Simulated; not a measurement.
# Single-point calculation of Rh

System: Rh (1 atom in the cell).
Method: DFT, PBE, plane waves, PAW, no spin polarisation.

The structure derives from an entry of the Crystallography Open Database. Figures and captions count atoms from 1; the log counts them from 0 in places.

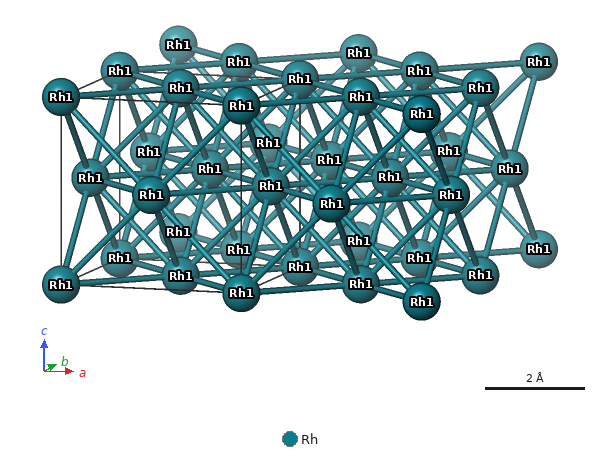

Fig. 1: The input geometry (ball-and-stick view of the cell 4 times as large as that of the calculation, set on its symmetry axes, repeated 2 × 2 × 1, seen slightly off an axis; atoms are numbered from 1 in the order of the input). Near neighbours in the crystal (not all of them lie inside the picture): Rh has 12 Rh at 2.71 Å.

Input file
```yaml
crystal:
  lattice:
    - [0.0, 1.9194885315, 1.9194885315]
    - [1.9194885315, 0.0, 1.9194885315]
    - [1.9194885315, 1.9194885315, 0.0]
  atoms:
    - { symbol: Rh, position: [0.0, 0.0, 0.0] }
basis:
  ecutwfc: 420
kpoints:
  mp_grid: { grid: [8, 8, 8] }
  band_path:
    path:
      - [[0.0, 0.0, 0.0], [0.5, 0.0, 0.5], [0.625, 0.25, 0.625]]
      - [[0.375, 0.375, 0.75], [0.0, 0.0, 0.0], [0.5, 0.5, 0.5], [0.5, 0.25, 0.75], [0.5, 0.0, 0.5]]
    npoints: 14
hamiltonian:
  xc: pbe
scf:
  occupations: { method: fermi_dirac, width: 0.15 }
  n_extra_bands: 6
output:
  forces: true
  stress: true
  eigenvalues: true
  populations: true
  dos: { projected: true, de: 0.02, nscf_kmesh: { grid: [12, 12, 12] } }
  bader: true
```

Launch command:
```bash
dft run input.yaml --threads 1 --pin off --max-ram 2560MiB --backend cpu --events-out ev --progress --plain --runs-dir out
```

The program's output
```
scf.n_extra_bands = 6 over 9 filled bands (N_el = 17.0): the run solves 15 bands
Engine: dft, aarch64-unknown-linux-gnu
Pseudopotentials: kind: paw
Pseudopotential: Rh, paw, valence charge 17, recommended cutoff 420 eV (normal), Rh.paw
Functional definition: PBE
  parameter kappa = 0.804
  parameter beta = 0.06672455060314922
  exchange = pbe_x(kappa = kappa, mu = beta*pi^2/3)
  correlation = pbe_c(beta = beta)
Crystal: 1 atoms, lattice volume = 14.144 Å³
Basis set: ecut = 420 eV, 283 PW (Γ), exchange–correlation on 40×40×40 points (8 copies of the dense FFT grid, shifted against one another)
Bands: 15, of which v1, the nominal top of the filled ones, is band 9 counted from 1 (8 counted from 0)
Symmetry: 48 space group operations
Space group: Fm-3m (ITA 225), of the structure as read, at distance tolerance 2.4e-5 Å
k-points: 29 of 512
Non-local potential: Rh, projectors of the file, l = 0: 3, l = 1: 2, l = 2: 2, l = 3: 1
PAW form: soft (Blöchl's): semilocal exchange-correlation on the pseudo side does not see the compensation charge
PAW one-centre angular grid: Rh, 590 points (default); XC on 64 Gauss nodes
Initial density: superposition of atomic densities (neutral atoms: chi_scale 0, normalization atom), corrected by the library's trained network
Initial wavefunctions: pseudopotential atomic-orbital guess
Functional: x = pbe(κ = 0.804, μ = 0.2195149727645171), c = pbe(β = 0.06672455060314922)
SCF iter   1: F=—  HF=-6402.924981 eV  |F-HF|=—  |Δ(HF+E_count)|=         —  Δρ=4.68e-3  dr2=2.41e-3  ethr=1.77e-3  ⟨swp⟩=5.2  Hψ=2322  notcnv=0  defer=5
preconditioner: auto → none  [metal: Δε(μ)=0.084 eV  Ē_g=17.780 eV  σ=0.150 eV  W_gap=0.14  n_scr=0 (ndim 8)  ℏωp=29.6 eV  f_vac=0.000  D(μ)=1.70/eV (n_scr^D=26)]
SCF iter   2: F=—  HF=-6402.924508 eV  |F-HF|=—  |Δ(HF+E_count)|=   4.74e-4  Δρ=2.25e-3  dr2=3.82e-4  ethr=1.42e-5  ⟨swp⟩=2.4  Hψ=857  notcnv=0  defer=7
SCF iter   3: F=—  HF=-6402.924410 eV  |F-HF|=—  |Δ(HF+E_count)|=   9.77e-5  Δρ=9.65e-4  dr2=2.06e-5  ethr=2.24e-6  ⟨swp⟩=2.7  Hψ=611  notcnv=0  defer=7
SCF iter   4: F=—  HF=-6402.924428 eV  |F-HF|=—  |Δ(HF+E_count)|=   1.76e-5  Δρ=1.37e-4  dr2=1.86e-6  ethr=1.21e-7  ⟨swp⟩=2.0  Hψ=649  notcnv=0  defer=7
iter 5 did not close the SCF: its close was put off for the readings that it lacked (scf_convergence_deferred on its scf_iter line)
SCF iter   5: F=-6402.924427 eV  HF=-6402.924427 eV  |F-HF|=3.86e-8  |Δ(HF+E_count)|=   1.40e-7  Δρ=2.65e-5  dr2=5.73e-8  ethr=1.10e-8  ⟨swp⟩=2.3  Hψ=559  notcnv=0  defer=7
SCF iter   6: F=-6402.924427 eV  HF=-6402.924427 eV  |F-HF|=1.36e-11  |Δ(HF+E_count)|=   2.10e-8  Δρ=8.03e-7  dr2=1.87e-11  ethr=3.37e-10  ⟨swp⟩=5.9  Hψ=1777  notcnv=0
SCF 1 converged in 6 iterations: F = -6402.924427 eV  dr2 = 1.87e-11
  greatest PAW one-centre occupation: 1.000 electrons in one spin orbital (limit 2), on the Rh atom at site 0 (counted from 0), in its partial waves of l = 0
```

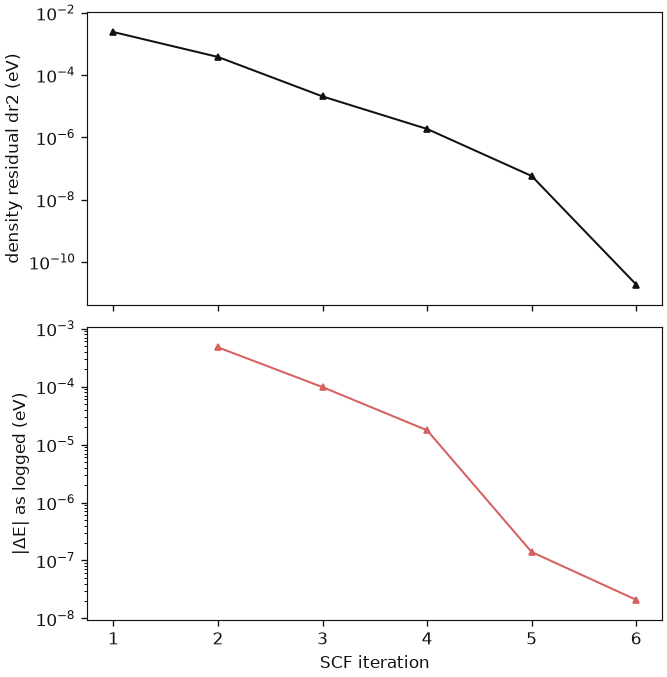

Fig. 2: Convergence of the self-consistent field: density residual dr2 and size of the energy change against the SCF iteration. The residual falls at every step.

```
NSCF: frozen V_eff on 86 k-points
NSCF: frozen V_eff on 72 k-points
SCF converged after 6 iterations
Free energy (F): -6402.924427 eV
Harris-Foulkes:  -6402.924427 eV  (|F-HF|=1.36e-11)
Internal energy: -6402.803421 eV  (E = F + TS)
E sigma→0 (E₀):  -6402.863924 eV
Entropy (-TS):   -0.121006 eV (-121.006 meV/atom)
Fermi energy:    21.634959 eV
--- Per-component energies (eV) ---
  E_band       = -96.448562
  E_kinetic    = 572.855798
  E_local      = -1598.954494  (includes V_loc(G=0)·N_el)
  E_nonlocal   = 354.836258
  E_hartree    = 562.138526
  E_xc         = -221.671905
  E_vxc        = -278.257925  (∫ρ·V_xc dr)
  E_paw        = -3586.985495  (= ΣΔE_a)
  E_vpaw       = -271.205891  (= ΣTr[D̂ρ^β])
  E_aug_tail   = 0.000845  (compensation charges beyond the density's cutoff)
  E_ewald      = -2485.022956
  E_smearing   = -0.121006  (= −TS)
  E_closure    = 0.000000  (closes the sum)
  Σ components = -6402.924427   (vs F -6402.924427, Δ=0.00e0)
--- Forces (eV/Å), atoms counted from 1 ---
  atom   1  Rh    -0.00000000     0.00000000     0.00000000
  max |Σ_I F_I| component: 7.19e-32 eV/Å
--- Stress (GPa, compression-positive) ---
       -0.008638       0.000000       0.000000
       -0.000000      -0.008638      -0.000000
       -0.000000      -0.000000      -0.008638
  P = ⅓ Tr σ = -0.0086 GPa (-0.086 kbar)
--- Band table (eV; the first three rows and the last of 29) ---
  k-point 0: bands = ["-57.1596", "-24.6664", "-24.6664", "-24.6664", "13.8343", "18.6674", "18.6674", "18.6674", "20.6656", "20.6656", "37.4147", "42.6016", "42.6016", "42.6016", "48.3605"]
  k-point 1: bands = ["-57.1451", "-24.7666", "-24.6801", "-24.6801", "14.4222", "18.4444", "18.8744", "18.8744", "20.5727", "20.5727", "38.1696", "40.1737", "43.4429", "43.4429", "49.2072"]
  k-point 2: bands = ["-57.1098", "-25.0048", "-24.7129", "-24.7129", "15.6065", "18.5324", "19.0150", "19.0150", "20.8278", "20.8278", "36.4230", "38.8805", "45.4105", "45.4105", "47.0852"]
  k-point 28: bands = ["-57.0266", "-25.1051", "-25.1051", "-24.9184", "16.8005", "17.9660", "17.9660", "20.4703", "22.5648", "31.0162", "31.0162", "32.5641", "33.9826", "46.7397", "46.7397"]
--- Löwdin populations: 1 site ---
  site symbol       q [e]
     0     Rh     16.8994
  spilling = 0.005919 (of n_electrons = 17.000000)
--- Bader charges: 1 site ---
  site symbol  charge [e]  shift [e]
     0     Rh      0.0000     0.0000
  estimated error of the sums over rays = 6.0e-7 e
```

File bader_charges.tsv
```
# site	symbol	x_ang	y_ang	z_ang	partial_charge_e	electrons	volume_ang3	relative_density_drop	shared_charge_e	partial_wave_shift_e
# quadrature_error_electrons = 6.0e-7
0	Rh	0.0000	0.0000	0.0000	0.00000	45.00000	14.14	-	0.00000	0.00000
```

Key numbers

| quantity | value |
| --- | --- |
| outcome | converged |
| space group (tolerance 0.01 Å) | Fm-3m (225) |
| electrons treated | 17 |
| free energy | −6402.9244 eV |
| Fermi energy | 21.635 eV |
| gap on the k-point mesh | none (metallic) |
| pressure | −0.01 GPa |
| largest force (length of the vector) | under 0.001 eV/Å |
| hardware | 1 thread of Arm Neoverse V1, 24 GiB of memory available, shared host |
| wall time | 4.3 s |
| peak memory | 0.26 GiB |

These settings are looser than, or depart from, a standard set-up, so the numbers are not reference values for this system. Results for this metal are sensitive to the k-point mesh.
